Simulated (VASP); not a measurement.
# The band structure of Bi₂Se₃, by element

A single layer of Bi₂Se₃ with a hexagonal cell, 7.0 Å from its lowest to its highest nuclei, with a = 4.143 Å in the plane. A PBE calculation by VASP (a plane-wave cutoff of 300 eV and 9 × 9 × 1 k-points). The size of the dots shows how much of each state lies on each element, as shares of the weight projected on atoms.

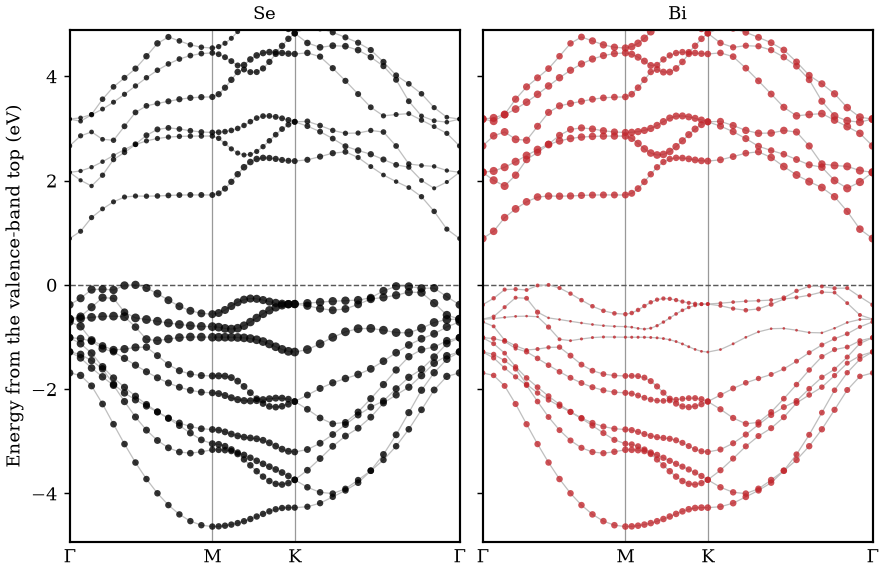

At the valence-band top, between Γ and M (about 46 % of the way from Γ), 82 % of the weight lies on Se and 18 % on Bi. At the conduction-band bottom, at Γ, 74 % of the weight lies on Bi and 26 % on Se. Along this path the valence-band top lies between Γ and M (about 46 % of the way from Γ) and the conduction-band bottom at Γ. That makes an indirect gap of 0.89 eV. Vertical transitions start at 1.27 eV, at Γ. Spin–orbit coupling is left out.

Run time: 36 s on 2 MPI ranks of AMD EPYC 7R43 (Zen 3), shared host (VASP, SCF, bands and DOS, PBE+D3(BJ), Bi2Se3, 5 atoms, k-mesh 9×9×1, cutoff 300 eV).
